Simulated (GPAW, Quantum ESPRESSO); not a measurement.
CdCl2 (R-3m), Cl K edge of atom 2, with 3 Cd at 2.66 Å (pyramidal, site symmetry 3m). Method: Quantum ESPRESSO XSpectra, LDA, full core hole (charged cell), 9-atom cell with 6.2 Å between holes, 4×4×4 k points, dipole transitions, Lorentzian half width 0.32 eV up to 4 eV, rising linearly to 2.5 eV at 25 eV (counted from xe0, 1.3 eV below the zero used here).

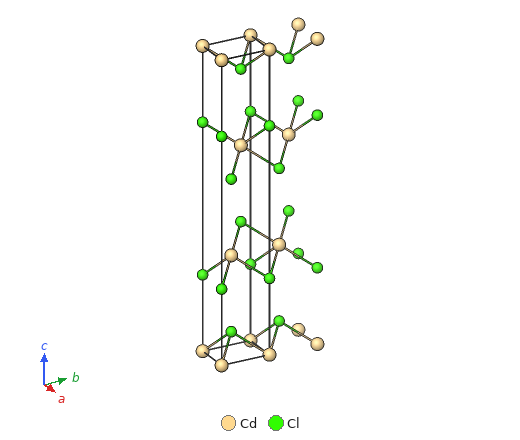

The structure (cadmium orange, chlorine green). Bonds to atoms that aren't drawn are left out. 1×2×1 conventional cells are drawn. Some periodic images of atoms are drawn too.

```xyz
3
Lattice="1.9250 1.1114 5.8200 -1.9250 1.1114 5.8200 0.0000 -2.2228 5.8200" Properties=species:S:1:pos:R:3 pbc="T T T"
Cd    0.0000    0.0000    0.0000
Cl    0.0000    0.0000   13.0950
Cl    0.0000    0.0000    4.3650
```

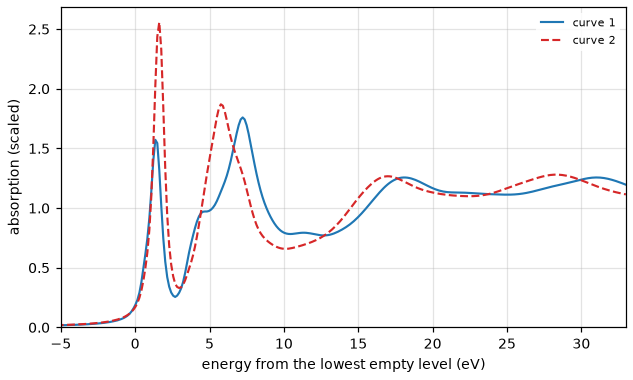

Energy from the lowest empty level; a common scale on which the isotropic spectrum has a mean of 1 over the first 20 eV.

The database entry behind the starting cell has ideal inner coordinates that were not refined, so it need not match the best structure at ambient conditions.

Q: The curves are for the electric vector along different Cartesian axes of the cell as given, averaged over the symmetry-equivalent atoms. Which is which?

Curve 1: along z (c), main maxima 1.4 eV (1.57), 7.2 eV (1.76) and 18.0 eV (1.26). Curve 2: along x (⊥ c) (the other in-plane axis gives the same curve within 3 %), main maxima 1.6 eV (2.56), 5.8 eV (1.87) and 17.0 eV (1.27). A K edge sees empty p states on the absorber. Each direction probes the empty orbitals that point along it. The holes are only 6.2 Å apart, so the shape is probably not converged with cell size; no larger cell was run here. Lifetime broadening is put in by hand, and intensities beyond about 20 eV depend on it and on the partial waves.

Measured cost of the runs behind these results (LDA, CdCl2, cutoff 51 Ry), on shared hosts:

| program | run | atoms | k-mesh | core hole | hardware | wall time |
| --- | --- | --- | --- | --- | --- | --- |
| Quantum ESPRESSO's pw.x | SCF | 3 | 8×8×8 | – | 4 MPI ranks of Arm Neoverse V2 | 41 s |
| Quantum ESPRESSO's pw.x | SCF | 9 | 3×4×4 | FCH | 4 MPI ranks of Arm Neoverse V2 | 63 s |
| Quantum ESPRESSO's xspectra.x | a stored spectrum broadened anew | 9 | 4×4×4 | FCH | 1 thread of Arm Neoverse V2 | 3.4 s |

Each time is that of one step. Some steps read the files of earlier runs, which need not all be listed here.

[Banner, clock and machine lines of the logs are left out without a mark of their own.]

[Logs are printed without paths, hosts, clocks, repeated set-up lines and the standing remarks that a program may print on its own settings, such as how far it seeks lower states.]

[Hosts, paths, dates, database ids (printed as entryN), source tags and the programs' standing remarks are cut or masked in the printed files.]

[Lists of maxima count a maximum above −3 eV only where it reaches 4 % of the highest in the window and stands out from its surroundings by 2 % of it (1.5 % where it reaches 55 %); shoulders and weaker maxima are passed over, and of the rest the first, up to two pre-edge ones and the few strongest are named.]

[This study's Quantum ESPRESSO runs used version 7.5.]
